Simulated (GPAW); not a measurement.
## AgI (Iodargyrite): convergence and level of theory in optics

How far do the settings move the optical read-outs of AgI (Iodargyrite)? The cell comes from an older database entry, whose edges can differ from later determinations, mostly by under a per cent.

Method: DFT, PBE, plane-wave PAW (GPAW data sets), scalar-relativistic, RPA, optical limit, in GPAW 26.7.0.

The database entry behind the starting cell is an old determination (1935), so it need not match the best structure at ambient conditions.

## (1) The structure

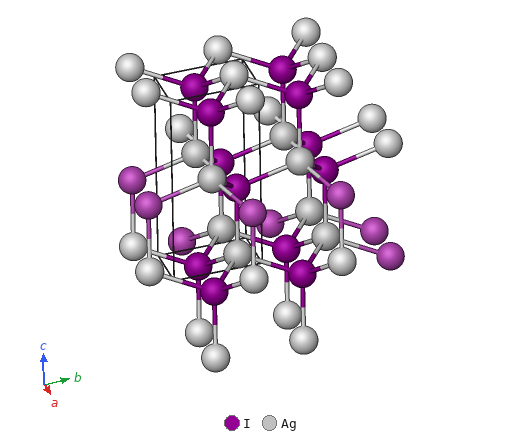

The cell as given, slightly off an axis (iodine purple, silver light grey). 2×2×1 cells are drawn. Some periodic images of atoms are drawn too.

## (2) Ground state

First the ground state: is it a metal or has it a gap?

This step: DFT, PBE, plane-wave PAW (GPAW data sets), scalar-relativistic, ground state (GPAW 26.7.0).

Contents of gs.py:

```python
from ase import Atoms
from ase.dft.bandgap import bandgap
from gpaw import GPAW, PW, FermiDirac

atoms = Atoms(['I', 'I', 'Ag', 'Ag'],
              cell=[[4.590000000017, 0.000000000000, 0.000000000000],
                    [-2.295000000008, 3.975056603385, 0.000000000000],
                    [0.000000000000, 0.000000000000, 7.520000000000]],
              scaled_positions=[[0.333333333333, 0.666666666667, 0.500000000000],
                                [0.666666666667, 0.333333333333, 0.000000000000],
                                [0.333333333333, 0.666666666667, 0.130000000000],
                                [0.666666666667, 0.333333333333, 0.630000000000]],
              pbc=[True, True, True])
atoms.calc = GPAW(mode=PW(500), xc='PBE', kpts={'size': (6, 6, 3), 'gamma': True},
                  occupations=FermiDirac(0.05), maxiter=150, txt='gs.txt')
print('energy (eV)', atoms.get_potential_energy())
print('Fermi level (eV)', atoms.calc.get_fermi_level())
print('valence electrons', atoms.calc.get_number_of_electrons())
print('gap (eV)', bandgap(atoms.calc, output=None)[0])
print('direct gap (eV)', bandgap(atoms.calc, direct=True, output=None)[0])
atoms.calc.write('gs.gpw')
```

Command:

```
OMP_NUM_THREADS=1 python gs.py
```

Numbers of over 12 decimals in the logs are rounded to 6 here.

The program printed:

```text
__  _  _
 | _ |_)|_||  |
 |__||  | ||/\| - 26.7.0

Versions:
  Python: 3.12.14
  ASE:    3.29.0
  Numpy:  2.5.5
  Scipy:  1.18.1
  Libxc:  7.0.0

Input parameters:
  mode=PW(ecut=500.0),
  kpts=MonkhorstPack(size=(6, 6, 3), gamma=True),
  maxiter=150,
  occupations=Occupations(name='fermi-dirac', width=0.05, fixmagmom=False),
  xc=XC(name='PBE')

Diagonalizing LCAO Hamiltonian
Converting LCAO to pw mode

            Ag
[...]
|         16 |         0.022 |     2.000 |
|         17 |         0.022 |     2.000 |
[...]
|         30 |         9.726 |     0.000 |
|         31 |        10.374 |     0.000 |

Gap: 1.374 eV
Transition (v -> c):
  (s=0, k=0, n=23, [0.00, 0.00, 0.00]) -> (s=0, k=0, n=24, [0.00, 0.00, 0.00])
No difference between direct/indirect transitions

--- standard output ---
energy (eV) -9.712123
Fermi level (eV) 3.729205
valence electrons 48.0
gap (eV) 1.373721
direct gap (eV) 1.373721
[key lines of the parts left out:]
Converged in 8 steps
Free energy:      -9.712123
dipole moment: (0.000021, 0.000036, -39.886047)  # |e|*Ang
```

The job ended after 29 s (1 thread of Arm Neoverse V1, shared host; peak memory 0.2 GiB).

This step gave:

* energy: -9.712 eV
* Fermi energy: 3.729 eV
* gap on the k-mesh: 1.374 eV
* direct gap on the mesh: 1.374 eV
* electrons: 48

There is a gap, 1.37 eV on this mesh (points off the mesh can give less), so no carriers' term is needed.

## (3) Bands for the response

At the fixed density, many empty bands are solved on the mesh of the response, since the spectrum sums over them.

This step: DFT, PBE, plane-wave PAW (GPAW data sets), scalar-relativistic, bands at fixed density (GPAW 26.7.0).

Contents of nscf.py:

```python
from ase.dft.bandgap import bandgap
from gpaw import GPAW, FermiDirac

calc = GPAW('gs.gpw').fixed_density(kpts={'size': (8, 8, 4), 'gamma': True}, nbands=93, convergence={'bands': 87},
                                    occupations=FermiDirac(0.001), txt='nscf.txt')
print('gap (eV)', bandgap(calc, output=None)[0])
print('direct gap (eV)', bandgap(calc, direct=True, output=None)[0])
print('top band over the Fermi level (eV)', min(calc.get_eigenvalues(kpt=k)[86] for k in range(len(calc.get_ibz_k_points()))) - calc.get_fermi_level())
calc.write('full.gpw', mode='all')
```

Command:

```
OMP_NUM_THREADS=1 python nscf.py
```

The program printed:

```text
Diagonalizing LCAO Hamiltonian
Converting LCAO to pw mode
convergence criteria:
- Maximum integral of absolute [eigenst]ate change: 4e-08 eV^2 / valence electron
maximum number of iterations: 150

SCF iterations
|iter     |      energy | eigst |  dens |
|iter:   1||             | +3.58 |       |
|iter:   2||             | +2.31 |       |
|iter:   3||             | +1.33 |       |
[...]
|iter:  16||             | -6.84 |       |
|iter:  17||             | -7.20 |       |
|iter:  18||             | -7.47c|       |
SCF steps: 18
  __  _  _
 | _ |_)|_||  |
 |__||  | ||/\| - 26.7.0

Versions:
  Python: 3.12.14
  ASE:    3.29.0
  Numpy:  2.5.5
  Scipy:  1.18.1
  Libxc:  7.0.0

Input parameters:
  mode=PW(ecut=500.0),
  convergence={'bands': 87},
  gpts=array([24, 24, 40]),
  kpts=MonkhorstPack(size=(8, 8, 4), gamma=True),
  maxiter=150,
  nbands=93,
  occupations=Occupations(name='fermi-dirac', width=0.001, fixmagmom=False),
  parallel={},
  xc=XC(name='PBE')

--- standard output ---
gap (eV) 1.373721
direct gap (eV) 1.373721
top band over the Fermi level (eV) 30.345981
```

Elapsed: 5.9 min, on 1 thread; peak memory 0.39 GiB.

## (4) Dielectric function, RPA

Local fields let the induced charge screen the field inside the cell, which as a rule lowers ε, most along directions where the density is uneven.

This step: DFT, PBE, plane-wave PAW (GPAW data sets), scalar-relativistic, RPA, optical limit (GPAW 26.7.0).

Contents of df.py:

```python
from gpaw.response.df import DielectricFunction

df = DielectricFunction('full.gpw', frequencies={'type': 'nonlinear', 'domega0': 0.03, 'omega2': 8},
                        ecut=60,
                        eta=0.15,
                        nbands=87,
                        txt='df.txt')
for direction in ['x', 'z']:
    df.get_dielectric_function(xc='RPA', direction=direction, filename=f'df_{direction}.csv')
```

Command:

```
OMP_NUM_THREADS=1 python df.py
```

The program printed:

```text
Using integrator: PointIntegrator
NonLinearFrequencyDescriptor(from 0.000 to 88.070 eV, 529 points)
Nonperiodic BCs:  [False False False]
Using integrator: PointIntegrator
NonLinearFrequencyDescriptor(from 0.000 to 88.070 eV, 529 points)
Nonperiodic BCs:  [False False False]

Calculating chi0 body with:
    Ground state adapter containing:
    Number of spins: 1
    Number of kpoints: 256
    Number of irreducible kpoints: 35
    Number of completely occupied states: 24
    Number of partially occupied states: 24

    Linear response parametrization:
    q_c: [0.0, 0.0, 0.0]
[...]
Calculating chi0 optical extensions with:
    Ground state adapter containing:
    Number of spins: 1
    Number of kpoints: 256
    Number of irreducible kpoints: 35
    Number of completely occupied states: 24
    Number of partially occupied states: 24

    Linear response parametrization:
    Number of frequency points: 529
    Planewave cutoff: 60.0
    Number of bands: 87
    Number of planewaves: 135
    Broadening (eta): 0.15
Integrating chi0 head and wings.

Symmetries of q_c:
    Direct symmetries (Uq -> q): 6
    Indirect symmetries (TUq -> q): 6
In total 12 allowed symmetries.

35 groups of equivalent kpoints. 86.328125% reduction.

Integral kind: spectral function wings
```

It took 58 s on 1 thread; peak memory 0.71 GiB.

Read-outs, printed or worked out from the files:

* electronic dielectric constant ε∞, mean over x, y and z (by symmetry where fewer were run): 4.942
* main peak of Im epsilon, first axis: 6.135 eV

The Im ε has structure finer than the step of the table below, so its rows give means over 2 eV, whole bins alone (the curve runs from 0 to 21.9 eV). Peaks (eV: height): E ∥ x 4.9: 4.35, 6.1: 5.61; E ∥ z 2.1: 2.30, 4.0: 5.57, 5.0: 5.75, 6.2: 6.20, 7.0: 4.76.

Values under the direct gap are tails of Lorentzian lines. The Im ε by photon energy; means over each step:

| photon energy (eV) | E ∥ x | E ∥ z |
| --- | --- | --- |
| 2 | 1.01 | 1.07 |
| 4 | 3.31 | 3.76 |
| 6 | 4.34 | 4.33 |
| 8 | 3.66 | 3.69 |
| 10 | 1.90 | 1.97 |
| 12 | 1.05 | 0.994 |
| 14 | 0.741 | 0.781 |
| 16 | 0.708 | 0.701 |
| 18 | 0.535 | 0.516 |
| 20 | 0.444 | 0.444 |

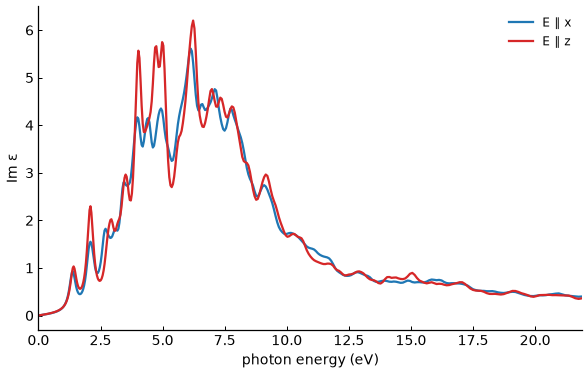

Im ε against photon energy.

## (5) ALDA kernel

The adiabatic LDA kernel adds short-range exchange and correlation to the response; in crystals it binds no excitons.

This step: DFT, PBE, plane-wave PAW (GPAW data sets), scalar-relativistic, linear-response TDDFT with the ALDA kernel, optical limit (GPAW 26.7.0).

df.py: that of step 4 with these lines changed.

```diff
@@ -8,2 +8,2 @@
 for direction in ['x', 'z']:
-    df.get_dielectric_function(xc='RPA', direction=direction, filename=f'df_{direction}.csv')
+    df.get_dielectric_function(xc='ALDA', direction=direction, filename=f'df_{direction}.csv')
```

Command:

```
OMP_NUM_THREADS=1 python df.py
```

The program printed:

```text
Using integrator: PointIntegrator
NonLinearFrequencyDescriptor(from 0.000 to 88.070 eV, 529 points)
Nonperiodic BCs:  [False False False]
Using integrator: PointIntegrator
NonLinearFrequencyDescriptor(from 0.000 to 88.070 eV, 529 points)
Nonperiodic BCs:  [False False False]

Calculating chi0 body with:
    Ground state adapter containing:
    Number of spins: 1
    Number of kpoints: 256
    Number of irreducible kpoints: 35
    Number of completely occupied states: 24
    Number of partially occupied states: 24

    Linear response parametrization:
    q_c: [0.0, 0.0, 0.0]
[...]
Calculating chi0 optical extensions with:
    Ground state adapter containing:
    Number of spins: 1
    Number of kpoints: 256
    Number of irreducible kpoints: 35
    Number of completely occupied states: 24
    Number of partially occupied states: 24

    Linear response parametrization:
    Number of frequency points: 529
    Planewave cutoff: 60.0
    Number of bands: 87
    Number of planewaves: 135
    Broadening (eta): 0.15
Integrating chi0 head and wings.

Symmetries of q_c:
    Direct symmetries (Uq -> q): 6
    Indirect symmetries (TUq -> q): 6
In total 12 allowed symmetries.

35 groups of equivalent kpoints. 86.328125% reduction.

Integral kind: spectral function wings
```

Run time: 80 s. Hardware: 1 thread; peak memory 1.6 GiB.

Read-outs, printed or worked out from the files:

```
electronic dielectric constant ε∞, mean over x, y and z (by symmetry where fewer were run) : 5.165
main peak of Im epsilon, first axis                                                        : 6.129 eV
```

The Im ε, E ∥ x has structure finer than the step of the table below, so its rows give means over 1 eV, whole bins alone (the curve runs from 0 to 21.9 eV). Peaks (eV: height): base run 4.9: 4.35, 6.1: 5.61; ALDA kernel 4.0: 4.55, 4.9: 4.49, 6.1: 5.90, 7.1: 5.46.

The runs together, line E ∥ x. The Im ε, E ∥ x by photon energy; means over each step:

```csv
photon energy (eV),base run,ALDA kernel
1,0.331,0.348
2,0.917,0.987
3,1.89,2.09
4,3.58,3.90
5,3.76,3.88
6,4.69,4.93
7,4.39,4.93
8,3.81,3.95
9,2.60,2.59
10,1.78,1.78
11,1.41,1.41
12,1.01,1.00
13,0.852,0.870
14,0.717,0.743
15,0.705,0.745
16,0.727,0.740
17,0.651,0.640
18,0.517,0.512
19,0.481,0.467
20,0.422,0.414
21,0.440,0.428
```

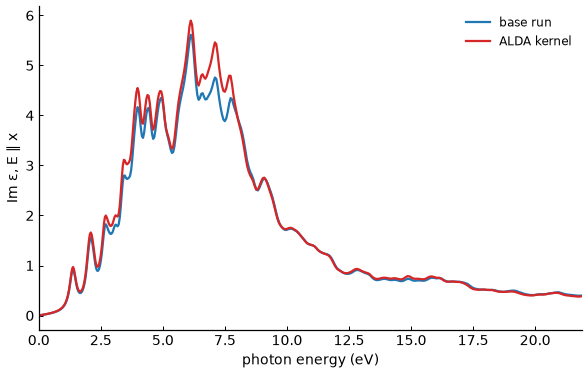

Im ε, E ∥ x against photon energy.

ε∞ goes from 4.94 to 5.16 and the main peak hardly moves (6.135 to 6.129 eV), at about the same cost with the bands' step included (this step alone took 80 s, against 58 s).

## (6) Outcome

| Property | Result |
| --- | --- |
| electronic dielectric constant ε∞, mean over x, y and z (by symmetry where fewer were run) (RPA) | 4.94 |
| main peak of Im epsilon, first axis | 6.14 eV |

**Reading.** ε∞ moves in “ALDA kernel” (+5 %). On the mesh the gap is 1.37 eV and the least direct gap 1.37 eV. In the base spectrum excitons and phonon-assisted transitions are missing; PBE gaps are as a rule too small, which pulls the onset down and ε∞ up. Spin-orbit coupling is left out although heavy atoms are present. The sum runs over mesh points, so small or evenly spaced maxima can still be ripples of the mesh. The mesh misses the corner K of the hexagonal zone, so gaps read from it can be too wide where band edges lie there. In this version of GPAW the matrix elements of the optical limit are incomplete, which can lower ε − 1 by up to a tenth where first-row anions or d states rule, and shift it by more in d metals.

[Machine, clock and banner lines and Python warnings are left out of the logs.]

[Logs are printed without paths, hosts, clocks, repeated set-up lines and the standing remarks that a program may print on its own settings, such as how far it seeks lower states.]

[Hosts, paths, dates, database ids (printed as entryN), source tags and the programs' standing remarks are cut or masked in the printed files.]
